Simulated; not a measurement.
**The hydrogen interstitial H_i (bond centre, by N) in GaN (P6_3mc) at charge −1**

Wanted: the geometry of H_i (bond centre, by N) at charge −1 in GaN (P6_3mc), and the states that it brings. We take a cell of 72 host atoms with 1 H put in.

Main program and level: unnamed code; plane-wave PAW DFT, r2SCAN; relaxation and single points of a defect supercell at fixed charge in a uniform background.

## 1. Set-up

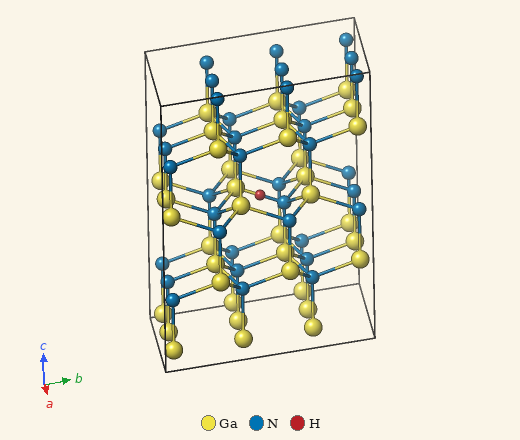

The starting structure, seen slightly off an axis (gallium yellow, nitrogen blue, hydrogen red).

The cell holds 73 atoms: 36 Ga, 36 N and 1 H. Its edges and angles: a = 9.550 Å, b = 9.550 Å, c = 10.368 Å, α = 90.0°, β = 90.0°, γ = 120.0°. It derives from GaN (space group P6_3mc). Nearest the centre at fractional (0.500, 0.333, 0.469): H73 at 0.00 Å, Ga26 at 0.97 Å, N35 at 0.97 Å, N32 at 2.45 Å, Ga33 at 2.45 Å, N27 at 2.45 Å, N3 at 2.45 Å, Ga58 at 2.45 Å. The cell carries charge −1.

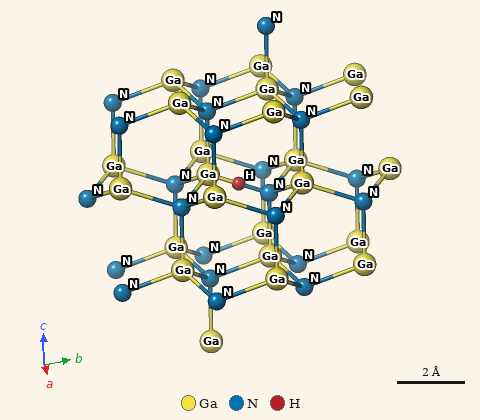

The atoms within 5 Å of the centre.

Structure file:

```xyz
73
Lattice="9.5498 0.0000 0.0000 -4.7749 8.2704 0.0000 0.0000 0.0000 10.3677" Properties=species:S:1:pos:R:3 pbc="T T T"
Ga    1.5916    0.9189    2.5873
Ga    0.0000    1.8379    5.1792
N     1.5916    0.9189    4.5405
N     0.0000    1.8379    1.9486
Ga    1.5916    0.9189    7.7711
Ga    0.0000    1.8379   10.3630
N     1.5916    0.9189    9.7243
N     0.0000    1.8379    7.1324
Ga    0.0000    3.6757    2.5873
Ga   -1.5916    4.5947    5.1792
N     0.0000    3.6757    4.5405
N    -1.5916    4.5947    1.9486
Ga    0.0000    3.6757    7.7711
Ga   -1.5916    4.5947   10.3630
N     0.0000    3.6757    9.7243
N    -1.5916    4.5947    7.1324
Ga   -1.5916    6.4325    2.5873
Ga   -3.1833    7.3515    5.1792
N    -1.5916    6.4325    4.5405
N    -3.1833    7.3515    1.9486
Ga   -1.5916    6.4325    7.7711
Ga   -3.1833    7.3515   10.3630
N    -1.5916    6.4325    9.7243
N    -3.1833    7.3515    7.1324
Ga    4.7749    0.9189    2.5873
Ga    3.1833    1.8379    5.1792
N     4.7749    0.9189    4.5405
N     3.1833    1.8379    1.9486
Ga    4.7749    0.9189    7.7711
Ga    3.1833    1.8379   10.3630
N     4.7749    0.9189    9.7243
N     3.1833    1.8379    7.1324
Ga    3.1833    3.6757    2.5873
Ga    1.5916    4.5947    5.1792
N     3.1833    3.6757    4.5405
N     1.5916    4.5947    1.9486
Ga    3.1833    3.6757    7.7711
Ga    1.5916    4.5947   10.3630
N     3.1833    3.6757    9.7243
N     1.5916    4.5947    7.1324
Ga    1.5916    6.4325    2.5873
Ga    0.0000    7.3515    5.1792
N     1.5916    6.4325    4.5405
N     0.0000    7.3515    1.9486
Ga    1.5916    6.4325    7.7711
Ga    0.0000    7.3515   10.3630
N     1.5916    6.4325    9.7243
N     0.0000    7.3515    7.1324
Ga    7.9582    0.9189    2.5873
Ga    6.3665    1.8379    5.1792
N     7.9582    0.9189    4.5405
N     6.3665    1.8379    1.9486
Ga    7.9582    0.9189    7.7711
Ga    6.3665    1.8379   10.3630
N     7.9582    0.9189    9.7243
N     6.3665    1.8379    7.1324
Ga    6.3665    3.6757    2.5873
Ga    4.7749    4.5947    5.1792
N     6.3665    3.6757    4.5405
N     4.7749    4.5947    1.9486
Ga    6.3665    3.6757    7.7711
Ga    4.7749    4.5947   10.3630
N     6.3665    3.6757    9.7243
N     4.7749    4.5947    7.1324
Ga    4.7749    6.4325    2.5873
Ga    3.1833    7.3515    5.1792
N     4.7749    6.4325    4.5405
N     3.1833    7.3515    1.9486
Ga    4.7749    6.4325    7.7711
Ga    3.1833    7.3515   10.3630
N     4.7749    6.4325    9.7243
N     3.1833    7.3515    7.1324
H     3.1833    2.7568    4.8598
```

The host's dielectric constants go in as inputs: (5.83, 5.83, 6.02) for the electrons alone, (10.10, 10.10, 11.19) with the ions, computed on the host (DFPT, PBEsol, on the r2SCAN cell), and a cell off the functional's own equilibrium shifts the ionic part.

The cell's shortest repeat is 9.5 Å.

## 2. Geometry, r2SCAN

Each atom starts 0.05 Å or so off its site in a random direction: a symmetric start keeps its symmetry, and would miss off-centre moves and Jahn–Teller distortions. Forces are taken at one point at (¼, ¼, ¼). The cell holds 1 electron more than the neutral one, with a uniform background that keeps it neutral on the whole.

qm1.relax/input.yaml

```yaml
crystal:
  lattice:
    - [3.18327254, 0.0, 0.0]
    - [-1.59163627, 2.75679489, 0.0]
    - [0.0, 0.0, 5.18383161]
  atoms:
    - { symbol: Ga, position: [0.66666667, 0.33333333, 0.49910624] }
    - { symbol: Ga, position: [0.33333333, 0.66666667, 0.99910624] }
    - { symbol: "N", position: [0.66666667, 0.33333333, 0.87589376] }
    - { symbol: "N", position: [0.33333333, 0.66666667, 0.37589376] }
  supercell: [3, 3, 2]
  defects: [{ interstitial: { symbol: H, position: [0.5, 0.333333, 0.46875] } }]
total_charge: -1
basis:
  ecutwfc: 500
  xc_grid: 2
hamiltonian:
  xc: r2scan
  pseudopotentials: { kind: paw, paw: { folder: soft_1 } }
kpoints:
  mp_grid: { grid: [1, 1, 1], shift: [0.25, 0.25, 0.25] }
scf:
  occupations: { method: fixed }
  max_iter: 100
output:
  forces: true
  charged_corrections: { epsilon: [5.83, 5.83, 6.02], static_epsilon: [10.1, 10.1, 11.19] }
relax:
  f_tol: 0.02
  max_steps: 80
  random_displacement: { amplitude: 0.05, seed: 2652 }
checkpoint:
  write: "../qm1.relax.run"
  compress: false
  write_wavefunctions: true
  write_every: 100000
```

Run with:

```bash
dft run input.yaml --threads 4 --pin off --max-ram 15073MiB --backend cpu --events-out ev --progress --plain --runs-dir out
```

Numbers of over 12 decimals in the logs are rounded to 6 here.

Log:

```text
[... repeated set-up lines and file paths are left out, and long positions are rounded to six places ...]
Engine: dft, aarch64-unknown-linux-gnu
Pseudopotentials: kind: paw
Pseudopotential: Ga, paw, valence charge 13, recommended cutoff 500 eV (meta_gga), soft_1/Ga.paw
Pseudopotential: N, paw, valence charge 5, recommended cutoff 500 eV (meta_gga), soft_1/N.paw
Pseudopotential: H, paw, valence charge 1, recommended cutoff 500 eV (meta_gga), soft_1/H.paw
Functional definition: r2SCAN
  parameter k0 = 0.174
  parameter k1 = 0.065
  parameter a1 = 4.9479
  exchange = r2scan_x(k0 = k0, k1 = k1, a1 = a1)
  correlation = r2scan_c
Crystal: 73 atoms, lattice volume = 818.845 Å³
Basis set: ecut = 500 eV, 20899 PW (Γ), exchange–correlation on 144×144×160 points (8 copies of the dense FFT grid, shifted against one another)
Bands: 398, of which v1, the nominal top of the filled ones, is band 325 counted from 1 (324 counted from 0)
Symmetry: 1 space group operations
k-points: 1
Non-local potential: Ga, projectors of the file, l = 0: 2, l = 1: 2, l = 2: 3, l = 3: 1
Non-local potential: N, projectors of the file, l = 0: 2, l = 1: 2, l = 2: 1
Non-local potential: H, projectors of the file, l = 0: 2, l = 1: 1
PAW form: soft (Blöchl's): semilocal exchange-correlation on the pseudo side does not see the compensation charge
PAW frozen core: Ga, regenerated for the run's functional (the file was generated under x = pbe(κ = 0.804, μ = 0.219515), c = pbe(β = 0.066725))
PAW frozen core: N, regenerated for the run's functional (the file was generated under x = pbe(κ = 0.804, μ = 0.219515), c = pbe(β = 0.066725))
PAW one-centre angular grid: Ga, 590 points (default); XC on 160 Gauss nodes
PAW one-centre angular grid: N, 302 points (default); XC on 160 Gauss nodes
PAW one-centre angular grid: H, 302 points (default); XC on 160 Gauss nodes
Initial density: superposition of atomic densities (chi_scale 0.1, normalization cell, long waves kept (reshape's long-wave potential 0.05 eV rms))
Initial wavefunctions: pseudopotential atomic-orbital guess
Functional: x = r2scan, c = r2scan; τ floored in thin density (d = 2e-4 eV/Å³)
SCF iter   1: F=—  HF=-150358.291385 eV  |F-HF|=—  |Δ(HF+E_count)|=         —  Δρ=1.12e-1  dr2=8.63e1  dr2_τ=1.06e1  ethr=3.10e-3  ⟨swp⟩=4.0  Hψ=1351  notcnv=0  defer=70
preconditioner: auto → Resta (q_TF=auto, 2.625 Å⁻¹)  ε∞=4.4  [insulator: Δε(μ)=0.678 eV  Ē_g=17.829 eV  n_scr=236 (ndim 8)  ℏωp=33.1 eV  f_vac=0.000  ε∞_Penn≈4.4]
SCF iter   2: F=—  HF=-150341.185646 eV  |F-HF|=—  |Δ(HF+E_count)|=    1.71e1  Δρ=5.00e-2  dr2=1.15e1  dr2_τ=1.34e0  ethr=3.10e-3  ⟨swp⟩=3.0  Hψ=767  notcnv=0  defer=71
SCF iter   3: F=—  HF=-150342.758132 eV  |F-HF|=—  |Δ(HF+E_count)|=    1.57e0  Δρ=1.78e-2  dr2=1.93e0  dr2_τ=1.28e-1  ethr=1.77e-3  ⟨swp⟩=2.0  Hψ=444  notcnv=0  defer=69
SCF iter   4: F=—  HF=-150342.717596 eV  |F-HF|=—  |Δ(HF+E_count)|=   4.05e-2  Δρ=4.29e-3  dr2=1.99e-1  dr2_τ=1.45e-2  ethr=2.97e-4  ⟨swp⟩=3.0  Hψ=660  notcnv=0  defer=71
SCF iter   5: F=—  HF=-150342.719273 eV  |F-HF|=—  |Δ(HF+E_count)|=   1.68e-3  Δρ=2.54e-3  dr2=5.37e-2  dr2_τ=3.18e-3  ethr=3.07e-5  ⟨swp⟩=3.0  Hψ=660  notcnv=0  defer=71
SCF iter   6: F=—  HF=-150342.723403 eV  |F-HF|=—  |Δ(HF+E_count)|=   4.13e-3  Δρ=1.12e-3  dr2=7.92e-3  dr2_τ=3.50e-4  ethr=8.26e-6  ⟨swp⟩=2.0  Hψ=761  notcnv=0  defer=71
SCF iter   7: F=—  HF=-150342.722958 eV  |F-HF|=—  |Δ(HF+E_count)|=   4.46e-4  Δρ=2.73e-4  dr2=8.47e-4  dr2_τ=1.80e-5  ethr=1.22e-6  ⟨swp⟩=2.0  Hψ=658  notcnv=0  defer=71
SCF iter   8: F=—  HF=-150342.722959 eV  |F-HF|=—  |Δ(HF+E_count)|=   1.21e-6  Δρ=6.53e-5  dr2=3.04e-5  dr2_τ=1.66e-6  ethr=1.30e-7  ⟨swp⟩=2.0  Hψ=656  notcnv=0  defer=71
SCF iter   9: F=-150342.722962 eV  HF=-150342.722968 eV  |F-HF|=5.91e-6  |Δ(HF+E_count)|=   8.60e-6  Δρ=3.59e-5  dr2=9.70e-6  dr2_τ=1.15e-6  ethr=1.54e-9  ⟨swp⟩=5.0  Hψ=1378  notcnv=0
SCF 1 converged in 9 iterations: F = -150342.722962 eV  dr2 = 9.70e-6
  greatest PAW one-centre occupation: 0.995 electrons in one spin orbital (limit 2), on the Ga atom at site 25 (counted from 0), in its partial waves of l = 2
relax step   1: F+E_penalty+E_count = -150342.72296180 eV  Δ(F+E_penalty+E_count) = +0.000e0 eV  max|allowed force component| = 2.705e1 eV/Å  Δτ_max = 0.0000 Å  (9 SCF iters, dr2 threshold 1.00e-5 eV, accepted)
[... the SCF cycles and remarks between the steps are left out from here to the last step ...]
relax step   2: F+E_penalty+E_count = -150348.04811664 eV  Δ(F+E_penalty+E_count) = -5.325e0 eV  max|allowed force component| = 1.141e1 eV/Å  Δτ_max = 0.1204 Å  (8 SCF iters, dr2 threshold 1.00e-4 eV, accepted)
relax step   3: F+E_penalty+E_count = -150350.00231386 eV  Δ(F+E_penalty+E_count) = -1.954e0 eV  max|allowed force component| = 5.750e0 eV/Å  Δτ_max = 0.2000 Å  (7 SCF iters, dr2 threshold 1.00e-4 eV, accepted)
relax step   4: F+E_penalty+E_count = -150351.05767444 eV  Δ(F+E_penalty+E_count) = -1.055e0 eV  max|allowed force component| = 1.737e0 eV/Å  Δτ_max = 0.1948 Å  (6 SCF iters, dr2 threshold 1.00e-4 eV, accepted)
relax step   5: F+E_penalty+E_count = -150351.36265517 eV  Δ(F+E_penalty+E_count) = -3.050e-1 eV  max|allowed force component| = 9.434e-1 eV/Å  Δτ_max = 0.2000 Å  (6 SCF iters, dr2 threshold 1.00e-4 eV, accepted)
relax step   6: F+E_penalty+E_count = -150351.39513261 eV  Δ(F+E_penalty+E_count) = -3.248e-2 eV  max|allowed force component| = 1.097e0 eV/Å  Δτ_max = 0.1487 Å  (5 SCF iters, dr2 threshold 8.13e-5 eV, accepted)
relax step   7: F+E_penalty+E_count = -150351.45795850 eV  Δ(F+E_penalty+E_count) = -6.283e-2 eV  max|allowed force component| = 1.833e-1 eV/Å  Δτ_max = 0.0572 Å  (5 SCF iters, dr2 threshold 1.00e-4 eV, accepted)
relax step   8: F+E_penalty+E_count = -150351.44710097 eV  Δ(F+E_penalty+E_count) = +1.086e-2 eV  max|allowed force component| = 7.726e-1 eV/Å  Δτ_max = 0.0795 Å  (7 SCF iters, dr2 threshold 2.10e-6 eV, rejected (line search))
relax step   9: F+E_penalty+E_count = -150351.47350959 eV  Δ(F+E_penalty+E_count) = -1.555e-2 eV  max|allowed force component| = 2.252e-1 eV/Å  Δτ_max = 0.0387 Å  (8 SCF iters, accepted)
relax step  10: F+E_penalty+E_count = -150351.48333392 eV  Δ(F+E_penalty+E_count) = -9.824e-3 eV  max|allowed force component| = 2.983e-1 eV/Å  Δτ_max = 0.0365 Å  (6 SCF iters, dr2 threshold 3.17e-6 eV, accepted)
relax step  11: F+E_penalty+E_count = -150351.49036965 eV  Δ(F+E_penalty+E_count) = -7.036e-3 eV  max|allowed force component| = 2.452e-1 eV/Å  Δτ_max = 0.0360 Å  (4 SCF iters, dr2 threshold 8.90e-5 eV, accepted)
relax step  12: F+E_penalty+E_count = -150351.49213188 eV  Δ(F+E_penalty+E_count) = -1.762e-3 eV  max|allowed force component| = 1.116e-1 eV/Å  Δτ_max = 0.0885 Å  (5 SCF iters, dr2 threshold 4.06e-5 eV, accepted)
relax step  13: F+E_penalty+E_count = -150351.49865482 eV  Δ(F+E_penalty+E_count) = -6.523e-3 eV  max|allowed force component| = 1.056e-1 eV/Å  Δτ_max = 0.0251 Å  (6 SCF iters, dr2 threshold 2.58e-6 eV, accepted)
relax step  14: F+E_penalty+E_count = -150351.49913101 eV  Δ(F+E_penalty+E_count) = -4.762e-4 eV  max|allowed force component| = 8.816e-2 eV/Å  Δτ_max = 0.0130 Å  (5 SCF iters, dr2 threshold 2.31e-6 eV, accepted)
relax step  15: F+E_penalty+E_count = -150351.49903522 eV  Δ(F+E_penalty+E_count) = +9.579e-5 eV  max|allowed force component| = 7.181e-2 eV/Å  Δτ_max = 0.0097 Å  (4 SCF iters, dr2 threshold 5.42e-6 eV, rejected (line search))
relax step  16: F+E_penalty+E_count = -150351.49913125 eV  Δ(F+E_penalty+E_count) = -2.415e-7 eV  max|allowed force component| = 8.807e-2 eV/Å  Δτ_max = 0.0000 Å  (6 SCF iters, accepted)
relax step  17: F+E_penalty+E_count = -150351.49903923 eV  Δ(F+E_penalty+E_count) = +9.203e-5 eV  max|allowed force component| = 7.163e-2 eV/Å  Δτ_max = 0.0098 Å  (4 SCF iters, dr2 threshold 5.40e-6 eV, rejected (line search))
SCF iter   1: F=—  HF=-150351.498560 eV  |F-HF|=—  |Δ(HF+E_count)|=         —  Δρ=4.50e-4  dr2=7.11e-4  dr2_τ=1.48e-3  ethr=9.76e-7  ⟨swp⟩=5.0  Hψ=900  notcnv=0  defer=71
SCF iter   2: F=—  HF=-150351.499082 eV  |F-HF|=—  |Δ(HF+E_count)|=   5.22e-4  Δρ=2.29e-4  dr2=1.56e-4  dr2_τ=6.65e-6  ethr=1.09e-7  ⟨swp⟩=2.0  Hψ=759  notcnv=0  defer=68
SCF iter   3: F=—  HF=-150351.499080 eV  |F-HF|=—  |Δ(HF+E_count)|=   2.18e-6  Δρ=4.53e-5  dr2=1.13e-5  dr2_τ=1.22e-6  ethr=2.39e-8  ⟨swp⟩=2.0  Hψ=656  notcnv=0  defer=67
SCF iter   4: F=—  HF=-150351.499607 eV  |F-HF|=—  |Δ(HF+E_count)|=   5.27e-4  Δρ=1.71e-5  dr2=1.84e-6  dr2_τ=1.92e-7  ethr=1.73e-9  ⟨swp⟩=3.0  Hψ=657  notcnv=0  defer=67
SCF iter   5: F=—  HF=-150351.499607 eV  |F-HF|=—  |Δ(HF+E_count)|=   9.39e-8  Δρ=6.53e-6  dr2=3.08e-7  dr2_τ=1.17e-8  ethr=2.83e-10  ⟨swp⟩=2.0  Hψ=656  notcnv=0  defer=67
SCF iter   6: F=-150351.499607 eV  HF=-150351.499607 eV  |F-HF|=1.74e-8  |Δ(HF+E_count)|=   6.29e-8  Δρ=2.39e-6  dr2=4.21e-8  dr2_τ=3.69e-9  ethr=1.54e-11  ⟨swp⟩=4.0  Hψ=1220  notcnv=0
SCF 18 converged in 6 iterations: F = -150351.499607 eV  dr2 = 4.21e-8
relax step  18: F+E_penalty+E_count = -150351.49960696 eV  Δ(F+E_penalty+E_count) = -4.757e-4 eV  max|allowed force component| = 6.503e-3 eV/Å  Δτ_max = 0.0049 Å  (6 SCF iters, accepted)
NSCF: frozen V_eff on 1 k-points
the band table was solved once a step of the walk had ended and its energy, with any forces and stress, was formed, with the checks that follow a solve (1510 applications of the Hamiltonian). They found nothing against the state; [...]
iter 1 solved again at ethr=6.47e-12 eV; its pass at ethr=3.10e-3 eV (dr2=4.21e-8 eV) is discarded
SCF iter   1: F=—  HF=-150351.499607 eV  |F-HF|=—  |Δ(HF+E_count)|=         —  Δρ=2.39e-6  dr2=4.21e-8  dr2_τ=3.70e-9  ethr=6.47e-12  ⟨swp⟩=1.0  Hψ=1105  notcnv=0
SCF iter   2: F=-150351.499607 eV  HF=-150351.499607 eV  |F-HF|=5.06e-9  |Δ(HF+E_count)|=  6.69e-10  Δρ=1.01e-6  dr2=9.51e-9  dr2_τ=6.97e-10  ethr=6.47e-12  ⟨swp⟩=4.0  Hψ=1193  notcnv=0
SCF 19 converged in 2 iterations: F = -150351.499607 eV  dr2 = 9.51e-9
NSCF: frozen V_eff on 1 k-points
the band table was solved once a step of the walk had ended and its energy, with any forces and stress, was formed, with the checks that follow a solve (1116 applications of the Hamiltonian). They found nothing against the state; [...]
SCF converged after 2 iterations
Free energy (F): -150351.499607 eV
Harris-Foulkes:  -150351.499607 eV  (|F-HF|=5.06e-9)
Internal energy: -150351.499607 eV  (E = F + TS)
E sigma→0 (E₀):  -150351.499607 eV
Fermi energy:    12.324325 eV
--- Per-component energies (eV) ---
  E_band       = -523.870311
  E_kinetic    = 8700.983872
  E_local      = -51024.442447  (includes V_loc(G=0)·N_el)
  E_nonlocal   = -1909.725313
  E_hartree    = 32388.187813
  E_xc         = -4196.644583
  E_vxc        = -5077.837278  (∫ρ·V_xc dr)
  E_paw        = -77086.617962  (= ΣΔE_a)
  E_vpaw       = -16266.236301  (= ΣTr[D̂ρ^β])
  E_aug_tail   = 0.000838  (compensation charges beyond the density's cutoff)
  E_vtau       = 277.011585  (kinetic-family band-sum trace: ∫τ·v_τ [+ j·A + Jᵃ·Aᵃ] dr)
  E_ewald      = -57198.667139
  E_core_change = -24.574685  (= ΣΔE_core)
  E_smearing   = -0.000000  (= −TS)
  E_closure    = 0.000000  (closes the sum)
  E_deformation_potential = -18.131175  (in the stress; not in F)
  Σ components = -150351.499607   (vs F -150351.499607, Δ=0.00e0)
--- Forces (eV/Å), atoms counted from 1 ---
  atom   1  Ga    -0.00279176     0.00040187    -0.00003058
  atom   2  Ga     0.00082627     0.00000117    -0.00063768
  atom   3  N      0.00054628    -0.00544250    -0.00078497
  [... 22 atoms left out ...]
  atom  26  Ga     0.00097672     0.00631201    -0.00423852
  atom  27  N     -0.00245248    -0.00368942     0.00002530
  atom  28  N      0.00015634    -0.00192800     0.00470076
  [... 3 atoms left out ...]
  atom  32  N      0.00004433     0.00009202     0.00082343
  atom  33  Ga     0.00101531     0.00239877     0.00041607
  atom  34  Ga    -0.00052359     0.00266533    -0.00197360
  atom  35  N      0.00325691    -0.00647351     0.00270086
  [... 22 atoms left out ...]
  atom  58  Ga    -0.00136554     0.00214378    -0.00417106
  [... 14 atoms left out ...]
  atom  73  H     -0.00406503     0.00024536    -0.00580155
  max |Σ_I F_I| component: 2.12e-3 eV/Å
--- Charged-cell corrections in eV (Makov–Payne, q = -1.000 e, ε = [10.100, 10.100, 11.190]) ---
  F (periodic)     = -150351.499607  (uncorrected; the corrections below are reported, never added to it)
  E_corr1          = +0.209877  (monopole, q²α_M/2ε̄L, of the cell on which ε is isotropic)
  F Makov-Payne    = -150351.289730  (F + E_corr1; no measured alignment; for a localised charge, not one spread in a band: unchecked)
  no potential alignment in this run, which stands beside a crystal: run the host's input off dft write-host-input, and read the two finished runs by dft place-levels (neither reads a slab, a wire or a sheet, whose cell leaves a vacuum)
--- Band table (eV) ---
  k-point 0: bands = ["-7.2513", "-7.0728", "-6.9555", "-6.8731", [... 390 left out ...] "18.7592", "18.8442", "18.9186", "19.0873"]
--- Relaxed structure (18 steps of the walk, 15 accepted, 0 SCFs on fresh bases) ---
  F+E_penalty+E_count = -150351.49960696 eV   max|allowed force component| = 6.503e-3 eV/Å
  atoms:
    - { symbol: Ga, position: [0.225453, 0.112409, 0.253425] }
    - { symbol: Ga, position: [0.114601, 0.221028, 0.500181] }
    - { symbol: N, position: [0.218472, 0.105156, 0.439632] }
    [... 22 atoms left out ...]
    - { symbol: Ga, position: [0.442993, 0.216989, 0.518473] }
    - { symbol: N, position: [0.552613, 0.104229, 0.439660] }
    - { symbol: N, position: [0.447242, 0.227079, 0.188116] }
    [... 3 atoms left out ...]
    - { symbol: N, position: [0.433928, 0.201047, 0.710086] }
    - { symbol: Ga, position: [0.561772, 0.456639, 0.230821] }
    - { symbol: Ga, position: [0.445762, 0.564547, 0.498092] }
    - { symbol: N, position: [0.594872, 0.525732, 0.403431] }
    [... 22 atoms left out ...]
    - { symbol: Ga, position: [0.782574, 0.562391, 0.498504] }
    [... 14 atoms left out ...]
    - { symbol: H, position: [0.536130, 0.406001, 0.443199] }
```

It took 7.6 min on 4 threads of Arm Neoverse V2, shared host; peak memory 2.8 GiB; 29 min of CPU time.

(Part 1 of 2 ends here.)

[Logs are printed without paths, hosts, clocks, repeated set-up lines and the standing remarks that a program may print on its own settings, such as how far it seeks lower states.]

[Hosts, paths, dates, database ids (printed as entryN), source tags and the programs' standing remarks are cut or masked in the printed files.]

[A defect's name tells the site on which it was built; relaxed atoms can leave that site.]

[For some hosts the program warned that the k-mesh of the response run may be too coarse for force constants and the static dielectric constant; such warnings are not shown here.]
